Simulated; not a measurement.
**Single-point calculation, with input and output: Si**

System: Si (P6₃/mmc, 4 atoms in the cell).
Method: DFT, LDA, plane waves, PAW, no spin polarisation.

The structure derives from a Materials Project entry. Some settings of this run were made unusual or wrong on purpose. Figures and captions count atoms from 1; the log counts them from 0 in places.

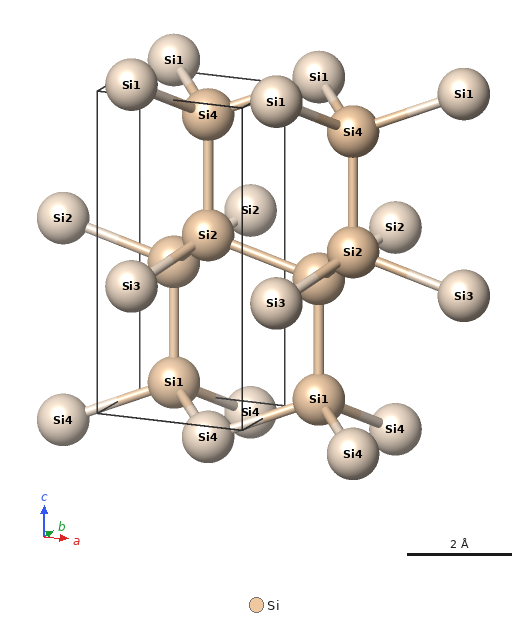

The input geometry (ball-and-stick view of the cell of the calculation, repeated 2 × 1 × 1, seen slightly off an axis; neighbours outside the cell are drawn fainter; atoms are numbered from 1 in the order of the input).

**Input file**
```yaml
crystal:
  lattice:
    - [3.8019755009, 0.0, 0.0]
    - [-1.9009877505, 3.2926073683, 0.0]
    - [0.0, 0.0, 6.2891202178]
  atoms:
    - { symbol: Si, position: [0.3333333333, 0.6666666667, 0.0630332905] }
    - { symbol: Si, position: [0.6666666667, 0.3333333333, 0.5630332905] }
    - { symbol: Si, position: [0.3333333333, 0.6666666667, 0.4369667095] }
    - { symbol: Si, position: [0.6666666667, 0.3333333333, 0.9369667095] }
basis:
  ecutwfc: 30
kpoints:
  mp_grid: { grid: [12, 12, 6] }
hamiltonian:
  xc: lda
scf:
  occupations: { method: gaussian, width: 0.02 }
  max_iter: 100
output:
  forces: true
  eigenvalues: true
  stress: true
```

Machine: 1 thread of AMD EPYC (Zen 5), 32 GiB of memory available, shared host.

Launched with:
```bash
dft run input.yaml --threads 1 --pin off --max-ram 3072MiB --backend cpu --events-out ev --progress --plain --runs-dir out
```

**What the program printed**
```
Warning: basis.ecutwfc = 30 eV is below the records' recommended 420 eV, and the density's cutoff is lower with it unless basis.ecutrho_ratio is high enough to keep the records' density cutoff: compare with a run at a higher cutoff
Engine: dft, x86_64-unknown-linux-gnu
Pseudopotentials: kind: paw
Pseudopotential: Si, paw, valence charge 4, recommended cutoff 420 eV (normal), Si.paw
Functional definition: SPW92
  exchange = slater_x
  correlation = pw_c
Crystal: 4 atoms, lattice volume = 78.730 Å³
Basis set: ecut = 30 eV, 35 PW (Γ)
Bands: 12, of which v1, the nominal top of the filled ones, is band 8 counted from 1 (7 counted from 0)
Symmetry: 24 space group operations
Space group: P63/mmc (ITA 194), of the structure as read, at distance tolerance 4.3e-5 Å
k-points: 76 of 864
Non-local potential: Si, projectors of the file, l = 0: 2, l = 1: 2, l = 2: 2
PAW form: soft (Blöchl's): semilocal exchange-correlation on the pseudo side does not see the compensation charge
PAW frozen core: Si, regenerated for the run's functional, and the local potential with it (the file was generated under x = pbe(κ = 0.804, μ = 0.2195149727645171), c = pbe(β = 0.06672455060314922))
PAW one-centre angular grid: Si, 110 points (default); XC on 64 Gauss nodes
Initial density: superposition of atomic densities (neutral atoms: chi_scale 0, normalization atom), corrected by the library's trained network
Initial wavefunctions: pseudopotential atomic-orbital guess
Functional: x = slater, c = lda
SCF iter   1: F=—  HF=-2422.508393 eV  |F-HF|=—  |Δ(HF+E_count)|=         —  Δρ=4.36e-2  dr2=2.19e0  ethr=1.77e-3  ⟨swp⟩=1.0  Hψ=2237  notcnv=0
preconditioner: auto → none  [insulator: Δε(μ)=0.235 eV  Ē_g=8.716 eV  σ=0.020 eV  W_gap=1.00  n_scr=10 (ndim 8)  ℏωp=16.7 eV  f_vac=0.000  D(μ)=0.00/eV (n_scr^D=0)  ε∞_Penn≈4.7]
SCF iter   2: F=—  HF=-2421.694296 eV  |F-HF|=—  |Δ(HF+E_count)|=   8.14e-1  Δρ=1.73e-2  dr2=2.95e-1  ethr=1.77e-3  ⟨swp⟩=2.0  Hψ=2351  notcnv=0
SCF iter   3: F=—  HF=-2421.585215 eV  |F-HF|=—  |Δ(HF+E_count)|=   1.09e-1  Δρ=1.47e-3  dr2=1.08e-3  ethr=1.77e-3  ⟨swp⟩=2.4  Hψ=1592  notcnv=0
SCF iter   4: F=—  HF=-2421.586185 eV  |F-HF|=—  |Δ(HF+E_count)|=   9.70e-4  Δρ=5.20e-5  dr2=4.28e-6  ethr=6.73e-6  ⟨swp⟩=1.5  Hψ=983  notcnv=0
SCF iter   5: F=—  HF=-2421.586183 eV  |F-HF|=—  |Δ(HF+E_count)|=   1.82e-6  Δρ=3.69e-6  dr2=8.01e-9  ethr=2.67e-8  ⟨swp⟩=2.4  Hψ=1435  notcnv=0
SCF iter   6: F=-2421.586183 eV  HF=-2421.586183 eV  |F-HF|=1.41e-11  |Δ(HF+E_count)|=   3.68e-9  Δρ=3.18e-7  dr2=8.57e-11  ethr=5.01e-11  ⟨swp⟩=1.2  Hψ=2270  notcnv=0
SCF 1 converged in 6 iterations: F = -2421.586183 eV  dr2 = 8.57e-11
  greatest PAW one-centre occupation: 0.620 electrons in one spin orbital (limit 2), on the Si atom at site 3 (counted from 0), in its partial waves of l = 0
```

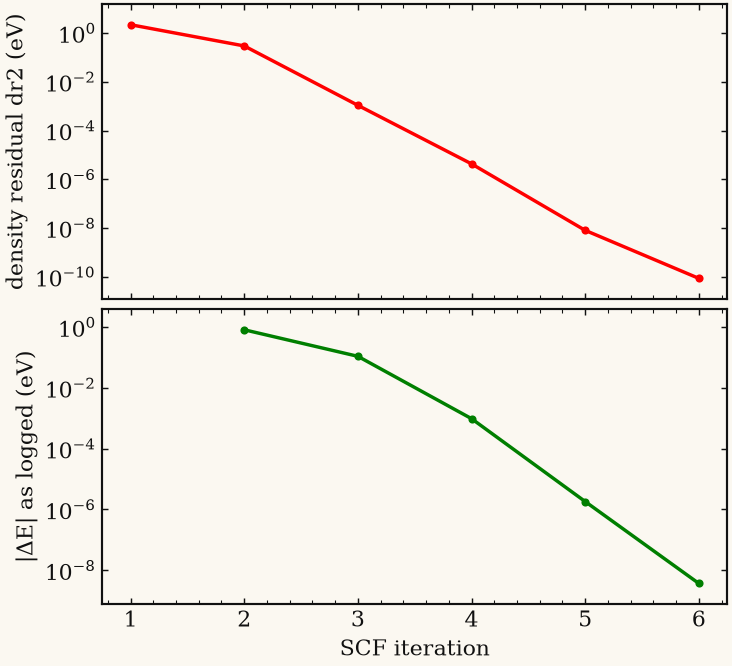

Convergence of the self-consistent field: density residual dr2 and size of the energy change against the SCF iteration. The residual falls at every step.

```
SCF converged after 6 iterations
Free energy (F): -2421.586183 eV
Harris-Foulkes:  -2421.586183 eV  (|F-HF|=1.41e-11)
Internal energy: -2421.586183 eV  (E = F + TS)
E sigma→0 (E₀):  -2421.586183 eV
Fermi energy:    7.413499 eV
--- Per-component energies (eV) ---
  E_band       = 21.557841
  E_kinetic    = 153.777281
  E_local      = -78.732304  (includes V_loc(G=0)·N_el)
  E_nonlocal   = 100.247708
  E_hartree    = 19.763820
  E_xc         = -215.753144
  E_vxc        = -183.683351  (∫ρ·V_xc dr)
  E_paw        = -1942.139089  (= ΣΔE_a)
  E_vpaw       = -9.546156  (= ΣTr[D̂ρ^β])
  E_aug_tail   = -0.032970  (compensation charges beyond the density's cutoff)
  E_ewald      = -459.054807
  E_core_change = 0.337323  (= ΣΔE_core)
  E_smearing   = -0.000000  (= −TS)
  E_closure    = 0.000000  (closes the sum)
  Σ components = -2421.586183   (vs F -2421.586183, Δ=0.00e0)
--- Forces (eV/Å), atoms counted from 1 ---
  atom   1  Si     0.00000000    -0.00000000    -1.07834412
  atom   2  Si    -0.00000000     0.00000000    -1.07834412
  atom   3  Si     0.00000000    -0.00000000     1.07834412
  atom   4  Si    -0.00000000     0.00000000     1.07834412
  max |Σ_I F_I| component: 1.20e-16 eV/Å
--- Stress (GPa, compression-positive) ---
      -17.036762      -0.000000       0.000000
       -0.000000     -17.036762       0.000000
        0.000000       0.000000     -13.291942
  P = ⅓ Tr σ = -15.7885 GPa (-157.885 kbar)
--- Band table (eV; the first three rows and the last of 76) ---
  k-point 0: bands = ["-6.3628", "-3.9503", "-0.9084", "5.2027", "5.2027", "6.4303", "6.9908", "6.9908", "8.4656", "9.7221", "9.9411", "9.9411"]
  k-point 1: bands = ["-6.1946", "-4.1890", "-0.2661", "5.6351", "5.8354", "5.8354", "6.9053", "6.9053", "8.7597", "10.2619", "10.2619", "10.5772"]
  k-point 2: bands = ["-5.9405", "-4.9701", "0.8466", "3.9157", "5.9818", "5.9818", "6.5933", "6.5933", "8.8575", "9.9604", "10.6015", "10.6015"]
  k-point 75: bands = ["-2.6159", "-2.6159", "-1.0995", "-1.0995", "2.2756", "2.2756", "5.2757", "5.2757", "9.1499", "9.1499", "11.3595", "11.3595"]
```

**Outcome**

- outcome: converged
- space group (tolerance 0.01 Å): P6₃/mmc (194)
- electrons treated: 16
- free energy: −2421.5862 eV
- Fermi energy: 7.413 eV
- gap on the k-point mesh: 0.85 eV
- pressure: −15.79 GPa
- largest force (length of the vector): 1.078 eV/Å
- peak memory: 0.28 GiB

**Diagnosis**

This input holds a deliberate fault: a cutoff far too low (`basis.ecutwfc`). The plane-wave basis is far from complete, so energies, forces and above all the stress are wrong. The run converged all the same; its numbers are those of the faulty input and shouldn't be used. The program warns: the cutoff is below the recommended one.

Time and hardware: the run behind this (4 atoms in its input) took 0.28 s of wall time on one thread of AMD EPYC 9R45 (Zen 5). The machine was shared, so the time is rough. The program was a development build.
